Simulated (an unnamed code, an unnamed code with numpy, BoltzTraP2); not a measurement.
# How the level of theory moves the band edges of Al2O3 (Corundum), part 2 of 2

Aim: how much do the gap and the masses of Al2O3 (Corundum) depend on the level of theory, and what does each level cost?

unnamed code; DFT LDA, scalar-relativistic, plane waves, PAW (the session's first sound run).

So far, gap on the ground-state mesh (eV): step 2 (run at the given cell, LDA) 6.18; step 5 (effective masses, PBE with spin–orbit coupling, PBE spin-orbit) 6.23; step 6 (self-consistent run, BLYP) 6.50; step 7 (curvature at the band edges, BLYP) 6.50; step 8 (ground state, r2SCAN) 7.13.

**9. Effective masses, r2SCAN**

Level of this step: DFT r2SCAN, scalar-relativistic, plane waves, PAW (unnamed code).

The geometry of step 7 again, with the functional and the cutoff changed.

The input, input.yaml:

```yaml
crystal:
  lattice:
    - [2.3802500188, 1.3742379891, 4.331867]
    - [-2.3802500188, 1.3742379891, 4.331867]
    - [0.0, -2.7484759782, 4.331867]
  atoms:
    - { symbol: Al, position: [0.3520371643, 0.3520371643, 0.3520371643] }
    - { symbol: Al, position: [0.1479628357, 0.1479628357, 0.1479628357] }
    - { symbol: Al, position: [0.6479628357, 0.6479628357, 0.6479628357] }
    - { symbol: Al, position: [0.8520371643, 0.8520371643, 0.8520371643] }
    - { symbol: O, position: [0.5556425398, 0.9443574602, 0.25] }
    - { symbol: O, position: [0.25, 0.5556425398, 0.9443574602] }
    - { symbol: O, position: [0.9443574602, 0.25, 0.5556425398] }
    - { symbol: O, position: [0.4443574602, 0.0556425398, 0.75] }
    - { symbol: O, position: [0.75, 0.4443574602, 0.0556425398] }
    - { symbol: O, position: [0.0556425398, 0.75, 0.4443574602] }
kpoints:
  mp_grid: { grid: [6, 6, 6] }
hamiltonian:
  xc: r2scan
scf:
  occupations: { method: gaussian, width: 0.01 }
  n_extra_bands: 16
output:
  eigenvalues: true
  eigenstates:
    kpoints:
      - [0.0, 0.0, 0.0]
      - [0.003030628, -0.003030628, 0.0]
      - [0.001749734, 0.001749734, -0.003499468]
      - [0.005515504, 0.005515504, 0.005515504]
      - [0.003380227, -0.000905729, -0.002474498]
      - [0.000905729, -0.003380227, 0.002474498]
      - [0.006043028, 0.001757073, 0.003900051]
      - [-0.001757073, -0.006043028, -0.003900051]
      [... 151 more points cut here ...]
checkpoint:
  read: start.run
  write: ck
  compress: false
  write_wavefunctions: false
  write_every: 100000
```

The cutoff isn't typed and follows the default for these files.

The run is started by

```bash
dft run input.yaml --threads 4 --pin off --max-ram 16384MiB --backend cpu --events-out ev --progress --plain --runs-dir out
```

Numbers of over 12 decimals in the logs are rounded to 6 here.

The program printed:

```text
[...]
Crystal: 10 atoms, lattice volume = 85.018 Å³
Basis set: ecut = 500 eV, 2169 PW (Γ), exchange–correlation on 160×160×160 points (64 copies of the dense FFT grid, shifted against one another)
Bands: 40, of which v1, the nominal top of the filled ones, is band 24 counted from 1 (23 counted from 0)
Symmetry: 12 space group operations
[...]
k-points: 32 of 216
[...]
--- Band table (eV; the first three rows and the last of 32) ---
  k-point 0: bands = [... 20 lower, 6.8129, 7.2923, 7.2923, 7.3288, 14.4614, 17.4535, 19.2890, 19.9636, ... 12 higher]
  k-point 1: bands = [... 20 lower, 6.6202, 6.9797, 7.2500, 7.2755, 15.0893, 17.9686, 18.7962, 19.4951, ... 12 higher]
  k-point 2: bands = [... 20 lower, 6.4577, 6.7677, 7.0964, 7.1369, 16.4287, 18.2237, 18.4801, 18.9020, ... 12 higher]
  k-point 31: bands = [... 20 lower, 6.9471, 6.9471, 6.9471, 6.9471, 16.9486, 16.9486, 19.5269, 19.5269, ... 12 higher]
[key lines of the parts left out:]
SCF converged after 2 iterations
Free energy (F): -5590.625660 eV
Fermi energy:    10.895096 eV
```

The job ended after 21 s (4 threads of Arm Neoverse N1, shared host; peak memory 0.74 GiB; 82 s of CPU time).

Numbers from this step:

```yaml
gap: 7.133 eV
least_direct_gap_at_the_extrema: 7.133 eV
```

Principal masses from central differences at 0.008 and 0.03 1/Å; none where several bands meet, where no mass tensor could be fitted or where the gap at the point is too small for a parabola; none for the valence maximum, since another band lies close below it and the curvature changes within a few kT or between the two step lengths. Band extrema:

| band | point | k1 | k2 | k3 | valleys in the zone | degeneracy | E - E_VBM (eV) | direct gap there (eV) | m1 (m_e) | m2 (m_e) | m3 (m_e) | DOS mass of one valley (m_e) | conductivity mass (m_e) | non-parabolicity (1/eV) |
| --- | --- | --- | --- | --- | --- | --- | --- | --- | --- | --- | --- | --- | --- | --- |
| conduction | Γ | 0 | 0 | 0 | 1 | 1 | 7.133 | 7.133 | 0.383 | 0.383 | 0.412 | 0.392 | 0.392 | - |
| valence | Γ | 0 | 0 | 0 | 1 | 1 | 0 | 7.133 | - | - | - | - | - | - |
| valence | F | 0 | -0.5 | -0.5 | 3 | 1 | -0.2571 | 10.87 | 1.03 | 3.35 | 12.4 | 3.5 | 2.22 | - |

The gap goes from 6.18 eV at the first level to 7.13 eV.

**10. Self-consistent run, PBE**

The same cell under PBE, so that only the level of theory changes.

This step: DFT PBE, scalar-relativistic, plane waves, PAW (unnamed code).

input.yaml, the sections that differ from step 9:

```yaml
hamiltonian:
  xc: pbe
scf:
  occupations: { method: gaussian, width: 0.01 }
output:
  forces: true
  stress: true
  eigenvalues: true
  populations: true
# crystal, kpoints: as in step 9
# checkpoint: removed
```

The program printed:

```text
[...]
Crystal: 10 atoms, lattice volume = 85.018 Å³
Basis set: ecut = 420 eV, 1653 PW (Γ), exchange–correlation on 72×72×72 points (8 copies of the dense FFT grid, shifted against one another)
Bands: 34, of which v1, the nominal top of the filled ones, is band 24 counted from 1 (23 counted from 0)
Symmetry: 12 space group operations
[...]
k-points: 32 of 216
[...]
k-point 31: bands = [... 20 lower, 7.3726, 7.3726, 7.3726, 7.3726, 16.4205, 16.4205, 18.8869, 18.8869, ... 6 higher]
--- Löwdin populations: 10 sites ---
  site symbol       q [e]
     0     Al      1.7068
     1     Al      1.7068
     2     Al      1.7068
     3     Al      1.7068
     4      O      6.7993
     5      O      6.7993
     6      O      6.7993
     7      O      6.7993
     8      O      6.7993
     9      O      6.7993
  spilling = 0.007857 (of n_electrons = 48.000000)
[key lines of the parts left out:]
SCF converged after 6 iterations
Free energy (F): -5569.549863 eV
Fermi energy:    10.848912 eV
P = ⅓ Tr σ = 7.3974 GPa (73.974 kbar)
```

Wall time 3.1 s (4 threads); peak memory 0.41 GiB.

Numbers from this step:

* free energy: -5569.5499 eV
* pressure: 7.397 GPa
* energy per atom: -556.9550 eV
* gap on the ground-state mesh: 6.236 eV
* direct gap on the ground-state mesh: 6.236 eV

Against step 8 (now PBE and cutoff 420 eV), the gap on the ground-state mesh goes from 7.13 to 6.24 eV.

**11. Effective masses, PBE**

Against step 9, at the same geometry, the functional and the cutoff change.

Edit input.yaml of step 10 so:

```diff
@@ -22,6 +22,21 @@
   occupations: { method: gaussian, width: 0.01 }
+  n_extra_bands: 16
 output:
-  forces: true
-  stress: true
   eigenvalues: true
-  populations: true
+  eigenstates:
+    kpoints:
+      - [0.0, 0.0, 0.0]
+      - [0.003030628, -0.003030628, 0.0]
+      - [0.001749734, 0.001749734, -0.003499468]
+      - [0.005515504, 0.005515504, 0.005515504]
+      - [0.003380227, -0.000905729, -0.002474498]
+      - [0.000905729, -0.003380227, 0.002474498]
+      - [0.006043028, 0.001757073, 0.003900051]
+      - [-0.001757073, -0.006043028, -0.003900051]
+      [... 151 more points cut here ...]
+checkpoint:
+  read: start.run
+  write: ck
+  compress: false
+  write_wavefunctions: false
+  write_every: 100000
```

The program printed:

```text
[...]
Crystal: 10 atoms, lattice volume = 85.018 Å³
Basis set: ecut = 420 eV, 1653 PW (Γ)
Bands: 40, of which v1, the nominal top of the filled ones, is band 24 counted from 1 (23 counted from 0)
Symmetry: 12 space group operations
[...]
k-points: 32 of 216
[...]
--- Band table (eV; the first three rows and the last of 32) ---
  k-point 0: bands = [... 20 lower, 7.2451, 7.7078, 7.7078, 7.7308, 13.9671, 16.8866, 18.5233, 19.2988, ... 12 higher]
  k-point 1: bands = [... 20 lower, 7.0520, 7.3956, 7.6674, 7.6851, 14.5962, 17.3902, 18.0908, 18.9390, ... 12 higher]
  k-point 2: bands = [... 20 lower, 6.8930, 7.1949, 7.5173, 7.5530, 15.9073, 17.5803, 17.9005, 18.2691, ... 12 higher]
  k-point 31: bands = [... 20 lower, 7.3726, 7.3726, 7.3726, 7.3726, 16.4205, 16.4205, 18.8869, 18.8869, ... 12 higher]
[key lines of the parts left out:]
SCF converged after 2 iterations
Free energy (F): -5569.549892 eV
Fermi energy:    10.848935 eV
```

It took 11 s on 4 threads; peak memory 0.49 GiB; 44 s of CPU time.

This step gave:

* gap: 6.236 eV
* least direct gap at the extrema: 6.236 eV

Principal masses from central differences at 0.008 and 0.03 1/Å; none where several bands meet, where no mass tensor could be fitted or where the gap at the point is too small for a parabola; none for the valence maximum, since another band lies close below it and the curvature changes within a few kT or between the two step lengths. Band extrema:

| band | point | k1 | k2 | k3 | valleys in the zone | degeneracy | E - E_VBM (eV) | direct gap there (eV) | m1 (m_e) | m2 (m_e) | m3 (m_e) | DOS mass of one valley (m_e) | conductivity mass (m_e) | non-parabolicity (1/eV) |
| --- | --- | --- | --- | --- | --- | --- | --- | --- | --- | --- | --- | --- | --- | --- |
| conduction | Γ | 0 | 0 | 0 | 1 | 1 | 6.236 | 6.236 | 0.377 | 0.377 | 0.402 | 0.385 | 0.385 | - |
| valence | Γ | 0 | 0 | 0 | 1 | 1 | 0 | 6.236 | - | - | - | - | - | - |
| valence | F | 0 | -0.5 | -0.5 | 3 | 1 | -0.239 | 9.896 | 1.04 | 3.13 | 13.2 | 3.5 | 2.21 | - |

The gap goes from 6.18 eV at the first level to 6.24 eV.

**12. Ground state, PBEsol**

This step: DFT PBEsol, scalar-relativistic, plane waves, PAW (unnamed code).

input.yaml, the sections that differ from step 11:

```yaml
hamiltonian:
  xc: pbesol
scf:
  occupations: { method: gaussian, width: 0.01 }
output:
  forces: true
  stress: true
  eigenvalues: true
  populations: true
  write_density: true
  write_potential: true
  elf: true
  volumetric_format: npy
# crystal, kpoints: as in step 11
# checkpoint: removed
```

The program printed:

```text
[...]
Crystal: 10 atoms, lattice volume = 85.018 Å³
Basis set: ecut = 420 eV, 1653 PW (Γ), exchange–correlation on 72×72×72 points (8 copies of the dense FFT grid, shifted against one another)
Bands: 34, of which v1, the nominal top of the filled ones, is band 24 counted from 1 (23 counted from 0)
Symmetry: 12 space group operations
[...]
k-points: 32 of 216
[...]
k-point 31: bands = [... 20 lower, 7.2579, 7.2579, 7.2579, 7.2579, 16.1843, 16.1843, 18.6099, 18.6099, ... 6 higher]
--- Löwdin populations: 10 sites ---
  site symbol       q [e]
     0     Al      1.7329
     1     Al      1.7329
     2     Al      1.7329
     3     Al      1.7329
     4      O      6.7799
     5      O      6.7799
     6      O      6.7799
     7      O      6.7799
     8      O      6.7799
     9      O      6.7799
  spilling = 0.008102 (of n_electrons = 48.000000)
[key lines of the parts left out:]
SCF converged after 6 iterations
Free energy (F): -5478.844747 eV
Fermi energy:    10.684993 eV
P = ⅓ Tr σ = 1.7657 GPa (17.657 kbar)
```

Run time: 3.4 s. Hardware: 4 threads; peak memory 0.42 GiB.

Numbers from this step:

```yaml
free_energy: -5478.8447 eV
pressure: 1.766 GPa
energy_per_atom: -547.8845 eV
gap_on_the_ground_state_mesh: 6.132 eV
direct_gap_on_the_ground_state_mesh: 6.132 eV
```

For the gap on the ground-state mesh, step 6 gave 6.50 eV; this run, with PBEsol, gives 6.13 eV.

**13. Effective masses, PBEsol**

Against step 11, at the same geometry, the functional changes.

input.yaml, the sections that differ from step 12:

```yaml
scf:
  occupations: { method: gaussian, width: 0.01 }
  n_extra_bands: 16
output:
  eigenvalues: true
  eigenstates:
    kpoints:
      - [0.0, 0.0, 0.0]
      - [0.003030628, -0.003030628, 0.0]
      - [0.001749734, 0.001749734, -0.003499468]
      - [0.005515504, 0.005515504, 0.005515504]
      - [0.003380227, -0.000905729, -0.002474498]
      - [0.000905729, -0.003380227, 0.002474498]
      - [0.006043028, 0.001757073, 0.003900051]
      - [-0.001757073, -0.006043028, -0.003900051]
      [... 151 more points cut here ...]
checkpoint:
  read: start.run
  write: ck
  compress: false
  write_wavefunctions: false
  write_every: 100000
# crystal, kpoints, hamiltonian: as in step 12
```

The program printed:

```text
[...]
Crystal: 10 atoms, lattice volume = 85.018 Å³
Basis set: ecut = 420 eV, 1653 PW (Γ)
Bands: 40, of which v1, the nominal top of the filled ones, is band 24 counted from 1 (23 counted from 0)
Symmetry: 12 space group operations
[...]
k-points: 32 of 216
[...]
--- Band table (eV; the first three rows and the last of 32) ---
  k-point 0: bands = [... 20 lower, 7.1261, 7.5971, 7.5971, 7.6190, 13.7510, 16.6070, 18.3195, 19.0300, ... 12 higher]
  k-point 1: bands = [... 20 lower, 6.9284, 7.2787, 7.5559, 7.5730, 14.3841, 17.1172, 17.8684, 18.6642, ... 12 higher]
  k-point 2: bands = [... 20 lower, 6.7696, 7.0757, 7.4023, 7.4388, 15.6937, 17.3376, 17.6346, 18.0356, ... 12 higher]
  k-point 31: bands = [... 20 lower, 7.2579, 7.2579, 7.2579, 7.2579, 16.1843, 16.1843, 18.6099, 18.6099, ... 12 higher]
[key lines of the parts left out:]
SCF converged after 2 iterations
Free energy (F): -5478.844719 eV
Fermi energy:    10.685007 eV
```

Elapsed: 11 s, on 4 threads; peak memory 0.49 GiB; 43 s of CPU time.

This step gave:

```
gap                             : 6.132 eV
least direct gap at the extrema : 6.132 eV
```

Principal masses from central differences at 0.008 and 0.03 1/Å; none where several bands meet, where no mass tensor could be fitted or where the gap at the point is too small for a parabola. Band extrema:

```csv
band,point,k1,k2,k3,valleys in the zone,degeneracy,E - E_VBM (eV),direct gap there (eV),m1 (m_e),m2 (m_e),m3 (m_e),DOS mass of one valley (m_e),conductivity mass (m_e),non-parabolicity (1/eV)
conduction,Γ,0,0,0,1,1,6.132,6.132,0.374,0.374,0.4,0.382,0.382,-
valence,Γ,0,0,0,1,1,0,6.132,-,-,-,-,-,-
valence,F,0,-0.5,-0.5,3,1,-0.241,9.711,1.02,3.03,13,3.42,2.16,-
```

The gap goes from 6.18 eV at the first level to 6.13 eV.

**14. The levels side by side**

This step: a comparison of the levels above (unnamed code with numpy post-processing).

Conductivity masses. Electrons: from the curvature at the edge. Holes: thermal values at 300 K, over all valleys and branches. CPU times add up the ground-state, band and mass runs of each level on shared hosts; where the first level's ground state is a relaxation, they do not compare like with like.

| level | gap (eV) | VBM | CBM | electron conductivity mass (mₑ) | hole conductivity mass (mₑ) | CPU (s) |
| --- | --- | --- | --- | --- | --- | --- |
| LDA, PAW | 6.179 | Γ | Γ | 0.391 | 3.55 | 136 |
| PBE, spin-orbit coupling, PAW | 6.229 | Γ | Γ | 0.385 | 3.98 | 1718 |
| BLYP, PAW | 6.497 | Γ | Γ | 0.402 | 3.78 | 112 |
| r2SCAN, PAW | 7.133 | Γ | Γ | 0.392 | 3.66 | 213 |
| PBE, PAW | 6.236 | Γ | Γ | 0.385 | 3.67 | 112 |
| PBEsol, PAW | 6.132 | Γ | Γ | 0.382 | 3.59 | 111 |

**15. Summary of results**

```
LDA, PAW                      : gap 6.18 eV, Γ to Γ, electron conductivity mass 0.391 mₑ
PBE, spin-orbit coupling, PAW : gap 6.23 eV, Γ to Γ, electron conductivity mass 0.385 mₑ
BLYP, PAW                     : gap 6.50 eV, Γ to Γ, electron conductivity mass 0.402 mₑ
r2SCAN, PAW                   : gap 7.13 eV, Γ to Γ, electron conductivity mass 0.392 mₑ
PBE, PAW                      : gap 6.24 eV, Γ to Γ, electron conductivity mass 0.385 mₑ
PBEsol, PAW                   : gap 6.13 eV, Γ to Γ, electron conductivity mass 0.382 mₑ
```

**Reading.** The electron mass moves less than the gap (0.38 to 0.40 mₑ), so the choice among these levels matters little for it. At the common cell the levels leave pressures from -5.2 to 11.4 GPa; each relaxed on its own would give another gap. Spin–orbit coupling changes the gap by -0.01 eV. Every level here is semilocal, and such functionals tend to give gaps that are too small, so their spread is no measure of the error. All levels share one cell, so the differences come from the level of theory, with the cutoffs and files that go with it.

Comparison with the measured values:

| quantity | measured | LDA | PBE spin-orbit | BLYP | r2SCAN | PBE | PBEsol |
| --- | --- | --- | --- | --- | --- | --- | --- |
| band gap (least gap) (eV) | 8.7 | 6.18 (-2.52 eV) | 6.23 (-2.47 eV) | 6.50 (-2.20 eV) | 7.13 (-1.57 eV) | 6.24 (-2.46 eV) | 6.13 (-2.57 eV) |

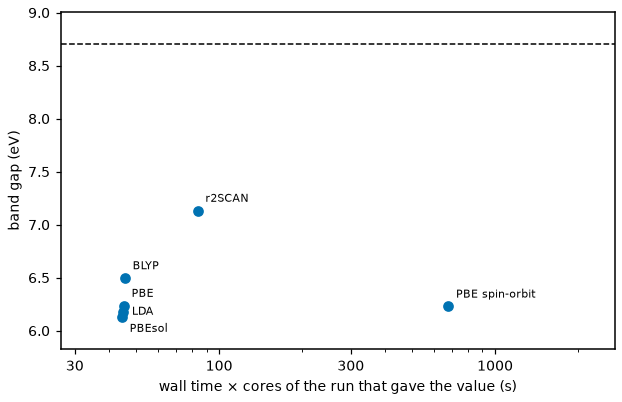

The band gap by level, against the cost of each run; the dashed line is the measured value.

Measured values from pmc:5906618 (2018).

How well it matches: For the band gap, of the levels listed nearest comes r2SCAN (-1.57 eV, a clear miss) and farthest PBEsol (-2.57 eV, a clear miss). Local and semilocal functionals usually give gaps below the measured ones. An optical gap can lie under the band gap by the exciton's binding. Zero-point and thermal motion shift the measured gap.

[Launcher and loader lines and one remark on files are left out of these logs.]

[Logs are printed without paths, hosts, clocks, repeated set-up lines and the standing remarks that a program may print on its own settings, such as how far it seeks lower states.]

[Hosts, paths, dates, database ids (printed as entryN), source tags and the programs' standing remarks are cut or masked in the printed files.]
